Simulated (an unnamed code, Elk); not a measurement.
# Optical response of a layer of TiI2 (model structure), part 2 of 2

A sheet has no bulk dielectric constant, so the results for TiI2 (model structure) are given per area. The cell was made here by substitution or stacking, whether or not such a phase is known. The cell is first relaxed with the unnamed code.

Elk 11.2.3 (patched build); DFT, PBE, all-electron APW+lo, Dirac cores, scalar-relativistic bands, independent-particle optical response without local fields.

So far: Set-up; Relaxation.

## (3) Ground state

The self-consistent density comes first; it also tells whether there is a gap, which decides the occupations and the need for a Drude term.

This step: DFT, PBE, all-electron APW+lo, Dirac cores, scalar-relativistic bands, ground state (Elk 11.2.3 (patched build)).

The cell differs from the one that the last finished run ended in (c 30.847 → 19.246 Å).

Input file elk.in:

```
tasks
  0
  120

xctype
  20

nempty
  30

lorbcnd
  .true.

rgkmax
  7.0

swidth
  0.0018375

maxscl
  100

epsengy
  1e-05

sppath
  './'

avec
  7.270875711795 0.000000000000 0.000000000000
  -3.635437855898 6.296763074174 0.000000000000
  0.000000000000 0.000000000000 36.369668994548

atoms
  2
  'I.in'
  2
  0.000000000000 0.000000000000 0.591687576800   0.000 0.000 0.000
  0.666666666667 0.333333333333 0.408312423200   0.000 0.000 0.000
  'Ti.in'
  1
  0.333333333333 0.666666666667 0.500000000000   0.000 0.000 0.000

ngridk
  17 17 1
```

The run is started by

```sh
> OMP_NUM_THREADS=4 elk
```

Numbers of over 12 decimals in the logs are rounded to 6 here.

The program printed:

```text
┌─────────────────────────┐
│ Elk code version 11.2.3 │
└─────────────────────────┘

All units are atomic (Hartree, Bohr, etc.)

┌─────────────────────────────────────────────────┐
│ Ground-state run starting from atomic densities │
└─────────────────────────────────────────────────┘

Lattice vectors :
   7.270875712       0.000000000       0.000000000
  -3.635437856       6.296763074       0.000000000
   0.000000000       0.000000000       36.36966899

Reciprocal lattice vectors :
  0.8641579854      0.4989218455      -0.000000000
   0.000000000      0.9978436910       0.000000000
   0.000000000      -0.000000000      0.1727589357

Unit cell volume      :    1665.111890
Brillouin zone volume :   0.1489690963

Muffin-tin inner radius fraction :   0.1000000000E-01

Nuclei treated as point charges

Species : 1 (I)
 parameters loaded from : I.in
 name : iodine
 nuclear charge    :   -53.00000000
 electronic charge :    53.00000000
 atomic mass :    231332.6972
 muffin-tin radius :    2.600000000
 number of radial points in muffin-tin :   1193
 inner part over the whole radius :   0.9964907323E-02
 number on inner part of muffin-tin    :    851
 approximate nuclear radius :   0.9002358621E-04
 number of mesh points to nuclear radius :    431
 atomic positions (lattice), magnetic fields (Cartesian) :
  1 :  -0.33333333  0.33333333  0.09168758    0.00000000  0.00000000  0.00000000
  2 :   0.33333333 -0.33333333 -0.09168758    0.00000000  0.00000000  0.00000000

Species : 2 (Ti)
 parameters loaded from : Ti.in
 name : titanium
 nuclear charge    :   -22.00000000
 electronic charge :    22.00000000
 atomic mass :    87256.20317
 muffin-tin radius :    2.400000000
 number of radial points in muffin-tin :    993
 inner part over the whole radius :   0.9985722337E-02
 number on inner part of muffin-tin    :    699
 approximate nuclear radius :   0.6805665174E-04
 number of mesh points to nuclear radius :    325
 atomic positions (lattice), magnetic fields (Cartesian) :
  1 :   0.00000000  0.00000000  0.00000000    0.00000000  0.00000000  0.00000000

Total number of atoms per unit cell :    3
Total muffin-tin volume :    205.1501891
 ratio of muffin-tin to unit cell volume :   0.1232050472

Spin treatment :
 spin-unpolarised

Number of Bravais lattice symmetries :   24
Number of crystal symmetries         :   12
Crystal has inversion symmetry
Real symmetric eigensolver will be used

k-point grid :     17    17     1
k-point offset :    0.000000000       0.000000000       0.000000000
k-point set is reduced with full crystal symmetry group
Total number of k-points :       33

Muffin-tin radius times maximum |G+k| :    7.000000000
 using average radius
Maximum |G+k| for APW functions       :    2.763157895
Maximum (1/2)|G+k|²                   :    3.817520776
Maximum |G| for potential and density :    12.00000000
Constant for pseudocharge density :    8
 order of it for each species :   15  15
 order of it for pair densities of each species (exact exchange by exxq0 0: 15) :   10   8
Radial integration step length :    1

G-vector grid sizes :     28    28   140
Number of G-vectors :    48451

Maximum angular momentum used for
 APW functions            :    8
 outer part of muffin-tin :    6
 inner part of muffin-tin :    2

Total nuclear charge    :   -128.0000000
Total core charge       :    82.00000000
Total valence charge    :    46.00000000
Total excess charge     :    0.000000000
Total electronic charge :    128.0000000

Effective Wigner radius, rₛ :    1.458976447

Number of empty states         :     90
Total number of valence states :    114
Total number of core states    :     82

Conduction state local-orbitals added automatically
Third-order local-orbitals added for an l without core states : F
Total number of local-orbitals :    190

Exchange-correlation functional :     20     0     0
 Perdew-Burke-Ernzerhof, Phys. Rev. Lett. 77, 3865 (1996)
 gradient requirement :    1
 generalised gradient approximation (GGA)

Smearing type :    3
 Fermi-Dirac
Smearing width :   0.1837500000E-02
Effective electronic temperature (K) :    580.2366081

Mixing type :    3
 Broyden mixing, J. Phys. A: Math. Gen. 17, L317 (1984)

Kohn-Sham potential initialised from atomic data

┌──────────────────────────────┐
│ Self-consistent loop started │
└──────────────────────────────┘

┌─────────────────┐
│ Loop number : 1 │
└─────────────────┘

Energies :
 Fermi                       :    -0.88558673787551E-01
 sum of occupied eigenvalues :     -9211.7631917099
 electron kinetic            :      15951.360893733
 core electron kinetic       :      15505.279072049
 Coulomb                     :     -30638.950646126
 Coulomb potential           :     -24618.941061233
 nuclear-nuclear             :      1944.6241665151
 electron-nuclear            :     -40557.108838975
 Hartree                     :      7973.5340263344
 Madelung                    :     -18329.480115509
 xc potential                :     -544.18302420972
 exchange                    :     -398.84474837517
 correlation                 :     -6.702713
 electron entropic           :    -0.82003037212957E-03
 total energy                :     -15093.138034120

Density of states at Fermi energy :    72.84202254
 (states/Hartree/unit cell)

Estimated indirect band gap :   0.5947403106E-03
 from k-point 31 to k-point 29
Estimated direct band gap   :   0.6115032180E-02
 at k-point 10

Charges :
 core                        :    82.00000000
 valence                     :    46.00000000
 interstitial                :    5.861126604
 muffin-tins (core leakage)
  species : 1 (I)
   atom 1                    :    50.78360298     (  0.2043771881E-03)
   atom 2                    :    50.78360298     (  0.2043771881E-03)
  species : 2 (Ti)
   atom 1                    :    20.57166743     ( -0.2204228124E-06)
 total in muffin-tins        :    122.1388734
 total calculated charge     :    127.9992189
 total charge                :    128.0000000
 error                       :   0.7810772612E-03

┌─────────────────┐
│ Loop number : 2 │
└─────────────────┘

Energies :
 Fermi                       :    -0.85945880541212E-01
 sum of occupied eigenvalues :     -9211.6193578206
 electron kinetic            :      15951.446088272
 core electron kinetic       :      15505.286549619
 Coulomb                     :     -30638.972958616
 Coulomb potential           :     -24619.473830685
 nuclear-nuclear             :      1944.6241665151
 electron-nuclear            :     -40556.617743931
 Hartree                     :      7973.0206188000
 Madelung                    :     -18329.236043274
 xc potential                :     -543.59161540705
 exchange                    :     -398.84050487826
 correlation                 :     -6.702447
 electron entropic           :    -0.82553123062172E-03
 total energy                :     -15093.070648188

Density of states at Fermi energy :    73.48003150
 (states/Hartree/unit cell)

Estimated indirect band gap :   0.6801829339E-03
 from k-point 31 to k-point 29
Estimated direct band gap   :   0.6057873937E-02
 at k-point 10

Charges :
 core                        :    82.00000000
 valence                     :    46.00000000
 interstitial                :    5.863804772
 muffin-tins (core leakage)
  species : 1 (I)
   atom 1                    :    50.79354485     (  0.2042659872E-03)
   atom 2                    :    50.79354485     (  0.2042659872E-03)
  species : 2 (Ti)
   atom 1                    :    20.54910553     ( -0.2204230647E-06)
 total in muffin-tins        :    122.1361952
 total calculated charge     :    127.9992278
 total charge                :    128.0000000
 error                       :   0.7722261287E-03

RMS change in Kohn-Sham potential (target) :   0.2326623389     (  0.1000000000E-05)
Absolute change in total energy (target)   :   0.6738593203E-01 (  0.1000000000E-04)

[... 13 loops left out ...]

┌──────────────────┐
│ Loop number : 16 │
└──────────────────┘

Energies :
 Fermi                       :     0.32046250040156E-02
 sum of occupied eigenvalues :     -9203.0021507232
 electron kinetic            :      15952.996399995
 core electron kinetic       :      15504.518902033
 Coulomb                     :     -30639.434745520
 Coulomb potential           :     -24626.950276939
 nuclear-nuclear             :      1944.6241665151
 electron-nuclear            :     -40549.957220170
 Hartree                     :      7965.8983081341
 Madelung                    :     -18325.959607051
 xc potential                :     -529.04827377919
 exchange                    :     -398.86981757290
 correlation                 :     -6.697322
 electron entropic           :    -0.99858959542107E-03
 total energy                :     -15092.006483710

Density of states at Fermi energy :    91.11886548
 (states/Hartree/unit cell)

Estimated indirect band gap :   0.1124146357E-02
 from k-point 24 to k-point 30
Estimated direct band gap   :   0.5312291426E-02
 at k-point 10

Charges :
 core                        :    82.00000000
 valence                     :    46.00000000
 interstitial                :    5.774141309
 muffin-tins (core leakage)
  species : 1 (I)
   atom 1                    :    50.99062990     (  0.2009209886E-03)
   atom 2                    :    50.99062990     (  0.2009209886E-03)
  species : 2 (Ti)
   atom 1                    :    20.24459889     ( -0.2204270277E-06)
 total in muffin-tins        :    122.2258587
 total calculated charge     :    127.9993375
 total charge                :    128.0000000
 error                       :   0.6625360276E-03

RMS change in Kohn-Sham potential (target) :   0.6577625287E-07 (  0.1000000000E-05)
Absolute change in total energy (target)   :   0.1371028702E-05 (  0.1000000000E-04)

Convergence targets achieved

┌──────────────────┐
│ Loop number : 17 │
└──────────────────┘

Energies :
 Fermi                       :     0.32046228040586E-02
 sum of occupied eigenvalues :     -9203.0021511492
 electron kinetic            :      15952.996401261
 core electron kinetic       :      15504.518903659
 Coulomb                     :     -30639.434745774
 Coulomb potential           :     -24626.950278060
 nuclear-nuclear             :      1944.6241665151
 electron-nuclear            :     -40549.957219509
 Hartree                     :      7965.8983072202
 Madelung                    :     -18325.959606744
 xc potential                :     -529.04827435012
 exchange                    :     -398.86981757614
 correlation                 :     -6.697322
 electron entropic           :    -0.99858972840818E-03
 total energy                :     -15092.006482701

Density of states at Fermi energy :    91.11888067
 (states/Hartree/unit cell)

Estimated indirect band gap :   0.1124146730E-02
 from k-point 24 to k-point 30
Estimated direct band gap   :   0.5312289718E-02
 at k-point 10

Charges :
 core                        :    82.00000000
 valence                     :    46.00000000
 interstitial                :    5.774141276
 muffin-tins (core leakage)
  species : 1 (I)
   atom 1                    :    50.99062992     (  0.2009209894E-03)
   atom 2                    :    50.99062992     (  0.2009209894E-03)
  species : 2 (Ti)
   atom 1                    :    20.24459889     ( -0.2204266014E-06)
 total in muffin-tins        :    122.2258587
 total calculated charge     :    127.9993375
 total charge                :    128.0000000
 error                       :   0.6625362888E-03

┌──────────────────────────────┐
│ Self-consistent loop stopped │
└──────────────────────────────┘

Warning : core states of species 1 leak from the muffin-tin :   0.2009209894E-03

Wrote STATE.OUT
```

Read-outs, printed or worked out from the files:

| Property | Result |
| --- | --- |
| total energy | -15092 Ha |
| Fermi energy | 0.08720 eV |
| DOS at the Fermi level | 3.349 states/eV/cell |

There are states at the Fermi level within the smearing, so the occupations stay smeared and the carriers get a Drude term.

## (4) Independent particles

The spectrum is a sum over vertical transitions between filled and empty bands at the fixed density, so many empty bands are needed.

This step: DFT, PBE, all-electron APW+lo, Dirac cores, scalar-relativistic bands, independent-particle optical response without local fields (Elk 11.2.3 (patched build)).

elk.in: that of step 3 with these lines changed.

```diff
@@ -1,4 +1,10 @@
 tasks
-  0
-  120
+  121
+
+optcomp
+  1 1
+  3 3
+
+intraband
+  .true.
 
@@ -17,9 +23,7 @@
 swidth
-  0.0018375
+  0.0073499
 
-maxscl
-  100
-
-epsengy
-  1e-05
+wplot
+  400 100 0
+  0.0 0.55124
```

The run is started by

```sh
> OMP_NUM_THREADS=4 elk
```

The program printed:

```text
┌─────────────────────────────────┐
│ Elk code version 11.2.3 started │
└─────────────────────────────────┘

Info(readinput): the functional depends on the density's gradient
 muffin-tin radial points multiplied by    2.00000
 (not where nrmtscf is given)

┌────────────────────┐
│ Current task : 121 │
└────────────────────┘

Info(findsymcrys): atomic basis shift (lattice) :
  0.6666666667      0.3333333333      0.5000000000
See GEOMETRY.OUT for new atomic positions

Info(dielectric):
 dielectric tensor written to EPSILON_ij.OUT
 optical conductivity written to SIGMA_ij.OUT
 plasma frequency written to PLASMA_ij.OUT
 for components
  i = 1, j = 1
  i = 3, j = 3

┌──────────────────┐
│ Elk code stopped │
└──────────────────┘
```

Read-outs, printed or worked out from the files:

* strongest absorbance peak: 9.204 eV
* peak absorbance: 15.46 %

The absorbance of the free sheet, E ∥ x has structure finer than the step of the table below, so its rows give means over 1 eV, whole bins alone (the curve runs from 0.3 to 15.0 eV). Peaks (eV: height): 4.8: 11.6, 8.0: 15.0, 9.2: 15.5.

Table of absorbance of the free sheet, E ∥ x by photon energy; means over each step:

| photon energy (eV) | absorbance of the free sheet, E ∥ x (%) |
| --- | --- |
| 1 | 2.78 |
| 2 | 1.23 |
| 3 | 1.57 |
| 4 | 6.19 |
| 5 | 10.5 |
| 6 | 9.04 |
| 7 | 12.5 |
| 8 | 14.3 |
| 9 | 14.2 |
| 10 | 12.2 |
| 11 | 9.44 |
| 12 | 6.83 |
| 13 | 5.20 |
| 14 | 4.11 |

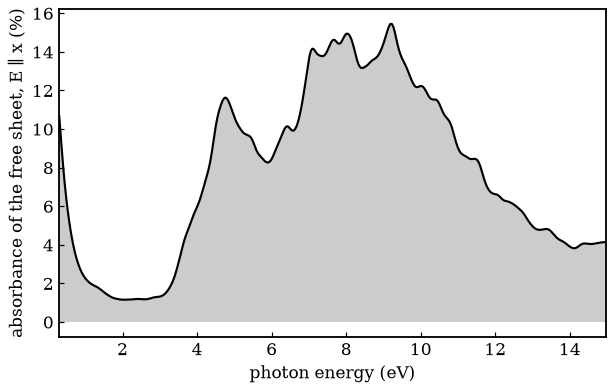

Absorbance of the free sheet, E ∥ x against photon energy.

Im polarisability per area, E ∥ x against photon energy; read off at these points:

| photon energy (eV) | Im polarisability per area, E ∥ x (Å) |
| --- | --- |
| 1.0 | 3.65 |
| 2.0 | 0.922 |
| 3.0 | 0.701 |
| 4.0 | 2.50 |
| 4.7 | 4.38 |
| 5.0 | 3.75 |
| 6.0 | 2.42 |
| 7.0 | 3.56 |
| 8.0 | 3.47 |
| 9.0 | 2.97 |
| 9.2 | 3.15 |
| 10.0 | 2.20 |
| 11.0 | 1.42 |
| 12.0 | 0.932 |
| 13.0 | 0.633 |
| 14.0 | 0.458 |

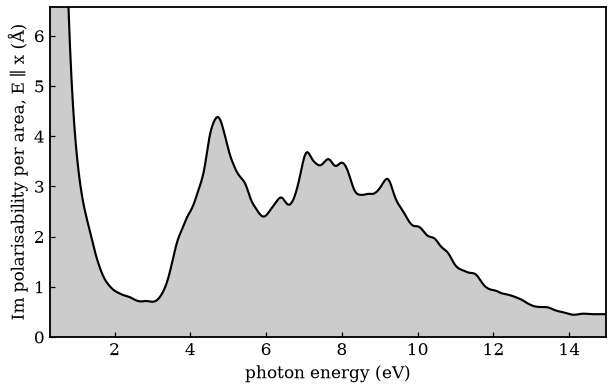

Im polarisability per area, E ∥ x against photon energy.

The Re polarisability per area, E ∥ x by photon energy:

| photon energy (eV) | Re polarisability per area, E ∥ x (Å) |
| --- | --- |
| 1 | -6.71 |
| 2 | 0.213 |
| 3 | 2.22 |
| 4 | 3.25 |
| 5 | 0.894 |
| 6 | 1.06 |
| 7 | 1.23 |
| 8 | -0.239 |
| 9 | -0.558 |
| 10 | -1.36 |
| 11 | -1.58 |
| 12 | -1.33 |
| 13 | -1.15 |
| 14 | -0.938 |

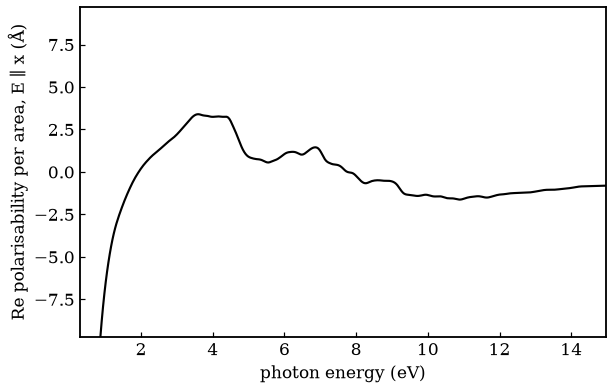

Re polarisability per area, E ∥ x against photon energy.

## (5) Outcome

* strongest absorbance peak: 9.20 eV
* peak absorbance: 15.5 %

What this shows: At this level (PBE, independent particles) the TiI2 sheet is metallic or nearly so and absorbs 1.2 % of green light at normal incidence. In the base run the highest peak of the absorbance, the carriers’ rise at the lowest energies apart, is 15.5 % of normally incident light, at 9.20 eV (E ∥ x, up to 15 eV). The carriers' damping of 0.2 eV is typed, not computed; it shapes the response at the lowest energies. The run has no spin polarisation; magnetic order or correlation, untested here, could change the spectrum. Spin-orbit coupling is left out although heavy atoms are present. The sum runs over mesh points, so small or evenly spaced maxima can still be ripples of the mesh. In the base run the cell is 19.2 Å high, and the in-plane polarisability is (ε − 1) times that height over 4π; a run in another cell uses its own height. Besides steps told in other documents, this task had 1 step that ran out of time; those not told in a step above aren't shown.

[Machine, clock and banner lines and Python warnings are left out of the logs.]

[Logs are printed without paths, hosts, clocks, repeated set-up lines and the standing remarks that a program may print on its own settings, such as how far it seeks lower states.]

[Hosts, paths, dates, database ids (printed as entryN), source tags and the programs' standing remarks are cut or masked in the printed files.]
